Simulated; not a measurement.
## MnSi (P2_13): phonons up a ladder of methods

Which level is worth its cost for the vibrations of MnSi (P2_13)?

Program: an electronic-structure code. Level of theory: DFT PBEsol, scalar-relativistic, plane waves, PAW, in the first sound run; inputs show where later runs differ. Results are calculated unless marked as measured.

**Measured values to reproduce.**

For MnSi, cubic B20 (cleaved single crystal, RRR about 100, 17 K), “A Raman study of the temperature and magnetic field dependence of electronic and lattice properties in MnSi” (2014, arxiv:1401.2003) gives, by Raman scattering, 532.3 nm: Raman mode (E (lower)) 196.9 ± 0.2 cm⁻¹ [measured in the helimagnetic phase below TC]; Raman mode (E (upper)) 323.4 ± 0.2 cm⁻¹ [measured in the helimagnetic phase below TC].

Report form: the programs' logs are mostly left out.

The database entry behind the starting cell differs from later determinations by our own check (0.1 to 0.3 % short, probably kX units), so it need not match the best structure at ambient conditions.

### Step 1. Set-up

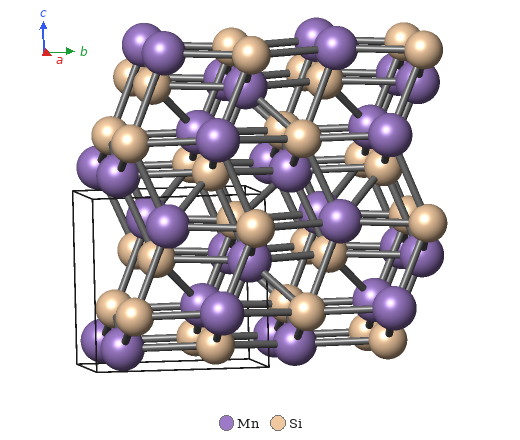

The cell as given, slightly off an axis (manganese light purple, silicon light orange). 2×2×2 cells are drawn.

### Step 2. Coarse relaxation

The start is far from rest, so a relaxation with loose tolerances brings it close first.

File input.yaml:

```yaml
crystal:
  lattice:
    - [4.548, 0.0, 0.0]
    - [0.0, 4.548, 0.0]
    - [0.0, 0.0, 4.548]
  atoms:
    - { symbol: Mn, position: [0.138, 0.138, 0.138], spin: 1.11 }
    - { symbol: Mn, position: [0.362, 0.862, 0.638], spin: 1.11 }
    - { symbol: Mn, position: [0.638, 0.362, 0.862], spin: 1.11 }
    - { symbol: Mn, position: [0.862, 0.638, 0.362], spin: 1.11 }
    - { symbol: Si, position: [0.846, 0.846, 0.846] }
    - { symbol: Si, position: [0.654, 0.154, 0.346] }
    - { symbol: Si, position: [0.346, 0.654, 0.154] }
    - { symbol: Si, position: [0.154, 0.346, 0.654] }
kpoints:
  mp_grid: { grid: [4, 4, 4] }
hamiltonian:
  xc: pbesol
scf:
  occupations: { method: gaussian, width: 0.1 }
output:
  forces: true
  stress: true
  eigenvalues: true
  populations: true
magnetization:
  spin_polarized: true
relax:
  adjacent_minimum: "off"
  f_tol: 0.05
  max_steps: 80
  cell: { stress_tol: 0.5 }
```

On the command line:

```console
> dft run input.yaml --threads 16 --pin off --max-ram 61440MiB --backend cuda --events-out ev --progress --plain --runs-dir out
```

Elapsed: 3.3 s, on 1 × NVIDIA GB200 with 16 threads of Arm Neoverse V2, shared host; peak memory 1.1 GiB.

Relaxation path:

| step | energy less that of the first step (eV) | largest force component (eV/Å) | pressure (GPa) | volume (Å³) |
| --- | --- | --- | --- | --- |
| 1 | 0.0000 | 0.1603 | -10.64 | 94.07 |
| 2 | -0.1479 | 0.0855 | -3.56 | 90.85 |
| 3 | -0.1655 | 0.0032 | 0.32 | 89.36 |
| 4 | -0.1644 | 0.0032 | 0.31 | 89.36 |

The log counts 1 steps on a newly chosen plane-wave basis, not all of them marked here; energy and pressure can jump at such steps.

The run keeps the 12 symmetry operations that it works with, so distortions that break them were not tested.

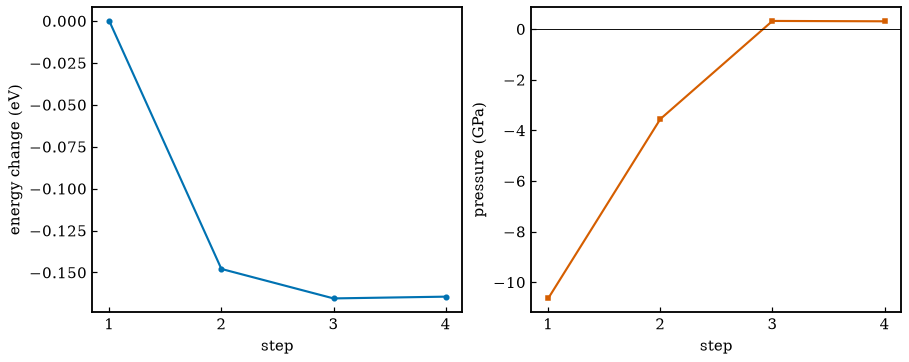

Energy and pressure along the relaxation.

| conventional cell, symmetrised | before | after | change |
| --- | --- | --- | --- |
| a (Å) | 4.548 | 4.471 | -1.7 % |
| b (Å) | 4.548 | 4.471 | -1.7 % |
| c (Å) | 4.548 | 4.471 | -1.7 % |
| volume (Å³/atom) | 11.76 | 11.17 | -5.0 % |

The relaxed structure:

```cif
data_structure
_symmetry_space_group_name_H-M 'P 1'
_symmetry_Int_Tables_number 1
_cell_length_a 4.4707
_cell_length_b 4.4707
_cell_length_c 4.4707
_cell_angle_alpha 90.000
_cell_angle_beta 90.000
_cell_angle_gamma 90.000
_cell_volume 89.36
loop_
_atom_site_label
_atom_site_type_symbol
_atom_site_fract_x
_atom_site_fract_y
_atom_site_fract_z
_atom_site_occupancy
Mn1 Mn 0.13710 0.13710 0.13710 1
Mn2 Mn 0.36290 0.86290 0.63710 1
Mn3 Mn 0.63710 0.36290 0.86290 1
Mn4 Mn 0.86290 0.63710 0.36290 1
Si5 Si 0.84550 0.84550 0.84550 1
Si6 Si 0.65450 0.15450 0.34550 1
Si7 Si 0.34550 0.65450 0.15450 1
Si8 Si 0.15450 0.34550 0.65450 1
```

Numbers from this step:

| Item | Value |
| --- | --- |
| magnetization | 3.875 μB |
| absolute magnetization | 4.372 μB |
| site moments | 0.9582, 0.9582, 0.9582, 0.9582, -0.03115, -0.03115, -0.03115, -0.03115 μB |
| pressure | 0.3056 GPa |
| volume per atom | 11.17 Å³ |
| gap on the k-mesh | 0 eV |

In this step the volume went from 11.76 to 11.17 Å³/atom.

### Step 3. Bringing the structure to rest

The cell and atoms are relaxed, since residual forces and stress would shift the frequencies.

File input.yaml:

```yaml
crystal:
  lattice:
    - [4.4706854119, 0.0, 0.0]
    - [0.0, 4.4706854119, 0.0]
    - [0.0, 0.0, 4.4706854119]
  atoms:
    - { symbol: Mn, position: [0.1371017508, 0.1371017508, 0.1371017508], spin: 1.05 }
    - { symbol: Mn, position: [0.3628982492, 0.8628982492, 0.6371017508], spin: 1.05 }
    - { symbol: Mn, position: [0.6371017508, 0.3628982492, 0.8628982492], spin: 1.05 }
    - { symbol: Mn, position: [0.8628982492, 0.6371017508, 0.3628982492], spin: 1.05 }
    - { symbol: Si, position: [0.8454960211, 0.8454960211, 0.8454960211] }
    - { symbol: Si, position: [0.6545039789, 0.1545039789, 0.3454960211] }
    - { symbol: Si, position: [0.3454960211, 0.6545039789, 0.1545039789] }
    - { symbol: Si, position: [0.1545039789, 0.3454960211, 0.6545039789] }
kpoints:
  mp_grid: { grid: [8, 8, 8] }
hamiltonian:
  xc: pbesol
scf:
  occupations: { method: gaussian, width: 0.1 }
output:
  forces: true
  stress: true
  eigenvalues: true
  populations: true
magnetization:
  spin_polarized: true
relax:
  adjacent_minimum: "off"
  f_tol: 0.005
  max_steps: 80
  cell: { stress_tol: 0.05 }
```

Elapsed: 4 s, on 1 × NVIDIA GB200 with 16 threads; peak memory 1.1 GiB; 15 s of CPU time.

Little changed from the start: no atom moved by 0.005 Å and no cell edge by 0.1 %.

This step gave:

```
magnetization          : 3.675 μB
absolute magnetization : 4.167 μB
site moments           : 0.9127, 0.9127, 0.9127, 0.9127, -0.03088, -0.03088, -0.03088, -0.03088 μB
pressure               : -1.38e-4 GPa
```

In this step the volume went from 11.17 to 11.17 Å³/atom.

### Step 4. Tight relaxation

Phonons need a cell at rest on their own settings, so the relaxation is repeated with tight tolerances on forces and stress on the k mesh and occupations of the first response run.

File input.yaml:

```yaml
crystal:
  lattice:
    - [4.4707804587, 0.0, 0.0]
    - [0.0, 4.4707804587, 0.0]
    - [0.0, 0.0, 4.4707804587]
  atoms:
    - { symbol: Mn, position: [0.1370475765, 0.1370475765, 0.1370475765], spin: 1.0 }
    - { symbol: Mn, position: [0.3629524235, 0.8629524235, 0.6370475765], spin: 1.0 }
    - { symbol: Mn, position: [0.6370475765, 0.3629524235, 0.8629524235], spin: 1.0 }
    - { symbol: Mn, position: [0.8629524235, 0.6370475765, 0.3629524235], spin: 1.0 }
    - { symbol: Si, position: [0.8453678831, 0.8453678831, 0.8453678831] }
    - { symbol: Si, position: [0.6546321169, 0.1546321169, 0.3453678831] }
    - { symbol: Si, position: [0.3453678831, 0.6546321169, 0.1546321169] }
    - { symbol: Si, position: [0.1546321169, 0.3453678831, 0.6546321169] }
kpoints:
  mp_grid: { grid: [8, 8, 8] }
hamiltonian:
  xc: pbesol
scf:
  occupations: { method: gaussian, width: 0.15 }
output:
  forces: true
  stress: true
  eigenvalues: true
  populations: true
magnetization:
  spin_polarized: true
relax:
  adjacent_minimum: "off"
  f_tol: 0.001
  max_steps: 60
  cell: { stress_tol: 0.01 }
```

Elapsed: 4.2 s, on 1 × NVIDIA GB200 with 16 threads; peak memory 1.1 GiB.

Little changed from the start: no atom moved by 0.005 Å and no cell edge by 0.1 %.

This step gave:

| Quantity | Value |
| --- | --- |
| magnetization | 3.590 μB |
| absolute magnetization | 4.073 μB |
| site moments | 0.8923, 0.8923, 0.8923, 0.8923, -0.03035, -0.03035, -0.03035, -0.03035 μB |
| pressure | 4.42e-5 GPa |

The largest force component left is 0.015 meV/Å and the pressure is 0.000 GPa, within the tolerances set. The cell now holds 11.17 Å³/atom.

### Step 5. Phonons at this level, level PBEsol, PAW

Phonons at the base level, against which the other rungs are read.

File input.yaml:

```yaml
crystal:
  lattice:
    - [4.47020341, 0.0, 0.0]
    - [0.0, 4.47020341, 0.0]
    - [0.0, 0.0, 4.47020341]
  atoms:
    - { symbol: Mn, position: [0.1370917753, 0.1370917753, 0.1370917753], spin: 0.98 }
    - { symbol: Mn, position: [0.3629082247, 0.8629082247, 0.6370917753], spin: 0.98 }
    - { symbol: Mn, position: [0.6370917753, 0.3629082247, 0.8629082247], spin: 0.98 }
    - { symbol: Mn, position: [0.8629082247, 0.6370917753, 0.3629082247], spin: 0.98 }
    - { symbol: Si, position: [0.8453578294, 0.8453578294, 0.8453578294] }
    - { symbol: Si, position: [0.6546421706, 0.1546421706, 0.3453578294] }
    - { symbol: Si, position: [0.3453578294, 0.6546421706, 0.1546421706] }
    - { symbol: Si, position: [0.1546421706, 0.3453578294, 0.6546421706] }
kpoints:
  mp_grid: { grid: [8, 8, 8] }
hamiltonian:
  xc: pbesol
scf:
  occupations: { method: gaussian, width: 0.15 }
output:
  eigenvalues: true
  populations: true
magnetization:
  spin_polarized: true
phonons:
  method: dfpt
```

Wall time 9 s (1 × NVIDIA GB200 with 16 threads); peak memory 3.7 GiB.

This step gave:

- sum-rule residual before enforcement: 7.87e-6 eV/Å²
- point group: 23
- highest optical mode at the zone centre (no LO-TO term): 480.5 cm⁻¹
- lowest optical zone-centre mode: 214.6 cm⁻¹

Patterns of degenerate modes are one choice out of their space. The modes at Γ (shares of kinetic energy by element, %):

| mode | frequency (cm⁻¹) | symmetry | Mn % | Si % |
| --- | --- | --- | --- | --- |
| 1 | 0.0 | acoustic | 66 | 34 |
| 2 | 0.0 | acoustic | 66 | 34 |
| 3 | 0.0 | acoustic | 66 | 34 |
| 4 | 214.6 | E | 50 | 50 |
| 5 | 214.6 | E | 50 | 50 |
| 6 | 219.4 | T | 66 | 34 |
| 7 | 219.4 | T | 66 | 34 |
| 8 | 219.4 | T | 66 | 34 |
| 9 | 258.5 | T | 76 | 24 |
| 10 | 258.5 | T | 76 | 24 |
| 11 | 258.5 | T | 76 | 24 |
| 12 | 293.0 | A | 97 | 3 |
| 13 | 342.7 | T | 42 | 58 |
| 14 | 342.7 | T | 42 | 58 |
| 15 | 342.7 | T | 42 | 58 |
| 16 | 347.1 | E | 50 | 50 |
| 17 | 347.1 | E | 50 | 50 |
| 18 | 355.7 | T | 26 | 74 |
| 19 | 355.7 | T | 26 | 74 |
| 20 | 355.7 | T | 26 | 74 |
| 21 | 421.0 | A | 3 | 97 |
| 22 | 480.5 | T | 23 | 77 |
| 23 | 480.5 | T | 23 | 77 |
| 24 | 480.5 | T | 23 | 77 |

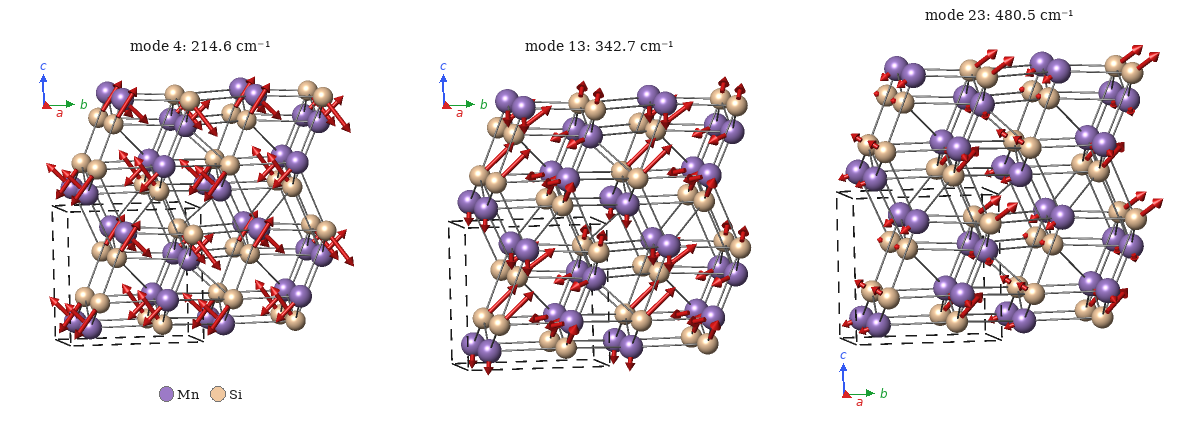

Displacement patterns of modes 4, 13 and 23 at Γ; arrows are exaggerated. 2×2×2 cells are drawn.

Acoustic zeros apart, the lowest mode solved is real, 215 cm⁻¹.

### Step 6. Relaxation at the next level, level LDA, PAW

LDA is the simplest rung. It overbinds, so a smaller cell is to be expected. The cell is relaxed at this level first, starting from the base cell; the level goes from PBEsol, PAW to LDA, PAW.

This step: DFT LDA, scalar-relativistic, plane waves, PAW.

Changes to input.yaml since step 5:

```diff
@@ -17,3 +17,3 @@
 hamiltonian:
-  xc: pbesol
+  xc: lda
 scf:
@@ -21,2 +21,4 @@
 output:
+  forces: true
+  stress: true
   eigenvalues: true
@@ -25,3 +27,6 @@
   spin_polarized: true
-phonons:
-  method: dfpt
+relax:
+  adjacent_minimum: "off"
+  f_tol: 0.001
+  max_steps: 60
+  cell: { stress_tol: 0.01 }
```

The job ended after 6.8 s (1 × NVIDIA GB200 with 16 threads; peak memory 1 GiB).

Step by step:

| step | energy less that of the first step (eV) | largest force component (eV/Å) | pressure (GPa) | volume (Å³) |
| --- | --- | --- | --- | --- |
| 1 | 0.0000 | 0.0480 | -6.28 | 89.33 |
| 2 | -0.0429 | 0.0218 | -2.56 | 87.80 |
| 3 | -0.0512 | 0.0004 | 0.10 | 86.78 |
| 4 | -0.0512 | 0.0000 | 0.00 | 86.82 |
| 5* | -0.0501 | 0.0001 | -0.02 | 86.82 |
| 6 | -0.0501 | 0.0000 | 0.00 | 86.81 |
| 7* | -0.0501 | 0.0000 | 0.00 | 86.81 |

Relaxation steps marked * repeat the geometry before them on a plane-wave basis chosen anew for their cell, so energy and pressure can jump there.

The run keeps the 12 symmetry operations that it works with, so distortions that break them were not tested.

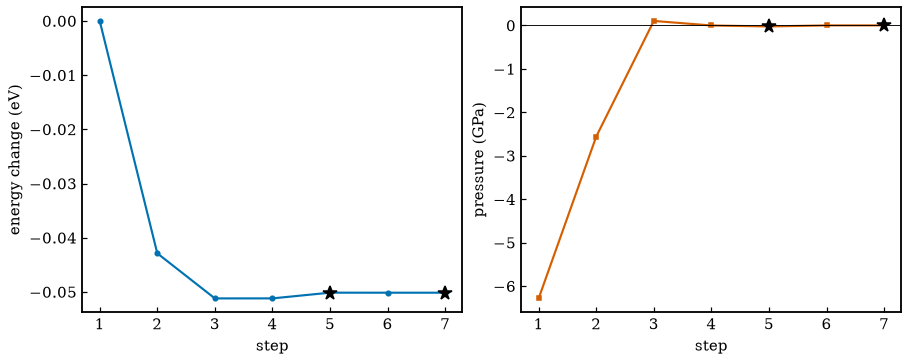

Energy and pressure along the relaxation. Stars mark steps on a basis chosen anew.

| conventional cell, symmetrised | before | after | change |
| --- | --- | --- | --- |
| a (Å) | 4.470 | 4.428 | -0.9 % |
| b (Å) | 4.470 | 4.428 | -0.9 % |
| c (Å) | 4.470 | 4.428 | -0.9 % |
| volume (Å³/atom) | 11.17 | 10.85 | -2.8 % |

Numbers from this step:

```
magnetization          : 2.539 μB
absolute magnetization : 2.812 μB
site moments           : 0.6200, 0.6200, 0.6200, 0.6200, -0.01698, -0.01698, -0.01698, -0.01698 μB
pressure               : -1.89e-4 GPa
volume per atom        : 10.85 Å³
```

The volume is 10.85 Å³/atom, -2.8 % against the base level.

The cell shrank by 2.8 % in volume.

### Step 7. Phonons at this level, level LDA, PAW

Phonons at this level's own cell.

File input.yaml:

```yaml
crystal:
  lattice:
    - [4.4277787384, 0.0, 0.0]
    - [0.0, 4.4277787384, 0.0]
    - [0.0, 0.0, 4.4277787384]
  atoms:
    - { symbol: Mn, position: [0.1373440284, 0.1373440284, 0.1373440284], spin: 0.68 }
    - { symbol: Mn, position: [0.3626559716, 0.8626559716, 0.6373440284], spin: 0.68 }
    - { symbol: Mn, position: [0.6373440284, 0.3626559716, 0.8626559716], spin: 0.68 }
    - { symbol: Mn, position: [0.8626559716, 0.6373440284, 0.3626559716], spin: 0.68 }
    - { symbol: Si, position: [0.845389588, 0.845389588, 0.845389588] }
    - { symbol: Si, position: [0.654610412, 0.154610412, 0.345389588] }
    - { symbol: Si, position: [0.345389588, 0.654610412, 0.154610412] }
    - { symbol: Si, position: [0.154610412, 0.345389588, 0.654610412] }
kpoints:
  mp_grid: { grid: [8, 8, 8] }
hamiltonian:
  xc: lda
scf:
  occupations: { method: gaussian, width: 0.15 }
output:
  eigenvalues: true
  populations: true
magnetization:
  spin_polarized: true
phonons:
  method: dfpt
```

Wall time 8.7 s (1 × NVIDIA GB200 with 16 threads); peak memory 3.5 GiB.

The highest optical mode at the zone centre (no LO-TO term) is 489.1 cm⁻¹, +8.6 cm⁻¹ against the base run, at a volume -2.8 % from the base. Acoustic zeros apart, the lowest mode solved is real, 212 cm⁻¹.

### Step 8. Relaxation at the next level, level PBE, PAW

PBE is the common GGA; it tends to give cells a little large. The cell is relaxed at this level first, starting from the base cell; the level goes from PBEsol, PAW to PBE, PAW.

This step: DFT PBE, scalar-relativistic, plane waves, PAW.

File input.yaml:

```yaml
crystal:
  lattice:
    - [4.47020341, 0.0, 0.0]
    - [0.0, 4.47020341, 0.0]
    - [0.0, 0.0, 4.47020341]
  atoms:
    - { symbol: Mn, position: [0.1370917753, 0.1370917753, 0.1370917753], spin: 0.98 }
    - { symbol: Mn, position: [0.3629082247, 0.8629082247, 0.6370917753], spin: 0.98 }
    - { symbol: Mn, position: [0.6370917753, 0.3629082247, 0.8629082247], spin: 0.98 }
    - { symbol: Mn, position: [0.8629082247, 0.6370917753, 0.3629082247], spin: 0.98 }
    - { symbol: Si, position: [0.8453578294, 0.8453578294, 0.8453578294] }
    - { symbol: Si, position: [0.6546421706, 0.1546421706, 0.3453578294] }
    - { symbol: Si, position: [0.3453578294, 0.6546421706, 0.1546421706] }
    - { symbol: Si, position: [0.1546421706, 0.3453578294, 0.6546421706] }
kpoints:
  mp_grid: { grid: [8, 8, 8] }
hamiltonian:
  xc: pbe
scf:
  occupations: { method: gaussian, width: 0.15 }
output:
  forces: true
  stress: true
  eigenvalues: true
  populations: true
magnetization:
  spin_polarized: true
relax:
  adjacent_minimum: "off"
  f_tol: 0.001
  max_steps: 60
  cell: { stress_tol: 0.01 }
```

Elapsed: 6.9 s, on 1 × NVIDIA GB200 with 16 threads; peak memory 1.1 GiB.

The steps of the relaxation:

| step | energy less that of the first step (eV) | largest force component (eV/Å) | pressure (GPa) | volume (Å³) |
| --- | --- | --- | --- | --- |
| 1 | 0.0000 | 0.0200 | 6.98 | 89.33 |
| 2 | -0.0508 | 0.0112 | 2.57 | 91.07 |
| 3 | -0.0591 | 0.0009 | 0.12 | 92.12 |
| 4 | -0.0591 | 0.0003 | 0.00 | 92.17 |
| 5* | -0.0600 | 0.0003 | 0.02 | 92.17 |
| 6 | -0.0600 | 0.0001 | 0.00 | 92.18 |
| 7* | -0.0600 | 0.0001 | 0.00 | 92.18 |

Relaxation steps marked * repeat the geometry before them on a plane-wave basis chosen anew for their cell, so energy and pressure can jump there.

The run keeps the 12 symmetry operations that it works with, so distortions that break them were not tested.

| conventional cell, symmetrised | before | after | change |
| --- | --- | --- | --- |
| a (Å) | 4.470 | 4.517 | +1.1 % |
| b (Å) | 4.470 | 4.517 | +1.1 % |
| c (Å) | 4.470 | 4.517 | +1.1 % |
| volume (Å³/atom) | 11.17 | 11.52 | +3.2 % |

The volume is 11.52 Å³/atom, +3.2 % against the base level.

The cell grew by 3.2 % in volume. From the first step to the last the energy fell by 0.060 eV, across changes of basis, and the largest move was 0.005 Å (Mn2 and 3 other atoms alike).

### Step 9. Phonons at this level, level PBE, PAW

File input.yaml:

```yaml
crystal:
  lattice:
    - [4.5172470509, 0.0, 0.0]
    - [0.0, 4.5172470509, 0.0]
    - [0.0, 0.0, 4.5172470509]
  atoms:
    - { symbol: Mn, position: [0.1364443561, 0.1364443561, 0.1364443561], spin: 1.07 }
    - { symbol: Mn, position: [0.3635556439, 0.8635556439, 0.6364443561], spin: 1.07 }
    - { symbol: Mn, position: [0.6364443561, 0.3635556439, 0.8635556439], spin: 1.07 }
    - { symbol: Mn, position: [0.8635556439, 0.6364443561, 0.3635556439], spin: 1.07 }
    - { symbol: Si, position: [0.8451822461, 0.8451822461, 0.8451822461] }
    - { symbol: Si, position: [0.6548177539, 0.1548177539, 0.3451822461] }
    - { symbol: Si, position: [0.3451822461, 0.6548177539, 0.1548177539] }
    - { symbol: Si, position: [0.1548177539, 0.3451822461, 0.6548177539] }
kpoints:
  mp_grid: { grid: [8, 8, 8] }
hamiltonian:
  xc: pbe
scf:
  occupations: { method: gaussian, width: 0.15 }
output:
  eigenvalues: true
  populations: true
magnetization:
  spin_polarized: true
phonons:
  method: dfpt
```

Wall time 10 s (1 × NVIDIA GB200 with 16 threads); peak memory 3.7 GiB.

Patterns of degenerate modes are one choice out of their space. Modes at Γ, with each element's share of the kinetic energy:

| mode | frequency (cm⁻¹) | symmetry | Mn % | Si % |
| --- | --- | --- | --- | --- |
| 1 | 0.0 | acoustic | 66 | 34 |
| 2 | 0.0 | acoustic | 66 | 34 |
| 3 | 0.0 | acoustic | 66 | 34 |
| 4 | 209.2 | E | 49 | 51 |
| 5 | 209.2 | E | 49 | 51 |
| 6 | 212.0 | T | 67 | 33 |
| 7 | 212.0 | T | 67 | 33 |
| 8 | 212.0 | T | 67 | 33 |
| 9 | 248.1 | T | 76 | 24 |
| 10 | 248.1 | T | 76 | 24 |
| 11 | 248.1 | T | 76 | 24 |
| 12 | 280.7 | A | 97 | 3 |
| 13 | 327.3 | T | 41 | 59 |
| 14 | 327.3 | T | 41 | 59 |
| 15 | 327.3 | T | 41 | 59 |
| 16 | 333.4 | E | 51 | 49 |
| 17 | 333.4 | E | 51 | 49 |
| 18 | 338.8 | T | 26 | 74 |
| 19 | 338.8 | T | 26 | 74 |
| 20 | 338.8 | T | 26 | 74 |
| 21 | 407.4 | A | 3 | 97 |
| 22 | 462.7 | T | 23 | 77 |
| 23 | 462.7 | T | 23 | 77 |
| 24 | 462.7 | T | 23 | 77 |

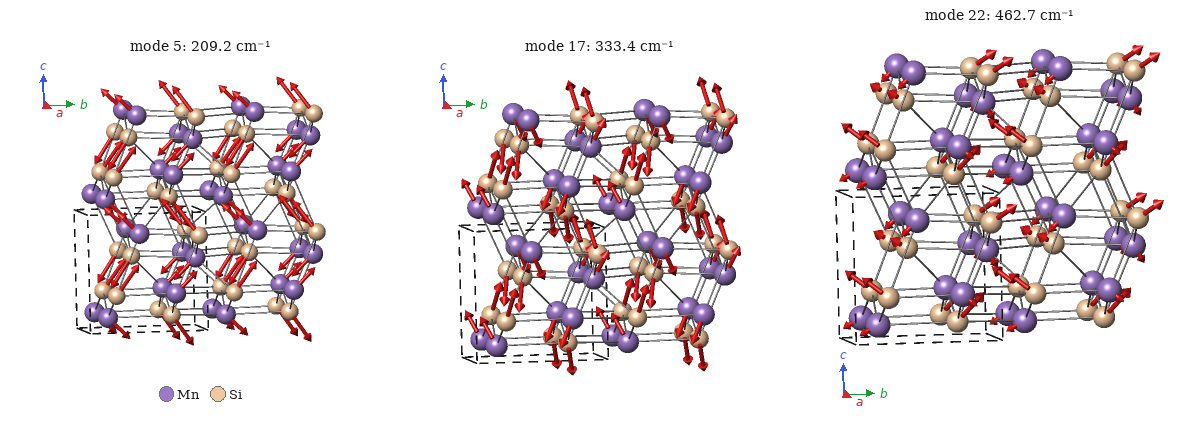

Displacement patterns of modes 5, 17 and 22 at Γ; arrows are exaggerated. 2×2×2 cells are drawn.

The highest optical mode at the zone centre (no LO-TO term) is 462.7 cm⁻¹, -17.8 cm⁻¹ against the base run, at a volume +3.2 % from the base. Acoustic zeros apart, the lowest mode solved is real, 209 cm⁻¹.

(Part 1 of 2 ends here.)

[Logs are printed without paths, hosts, clocks, repeated set-up lines and the standing remarks that a program may print on its own settings, such as how far it seeks lower states.]

[Hosts, paths, dates, database ids (printed as entryN), source tags and the programs' standing remarks are cut or masked in the printed files.]
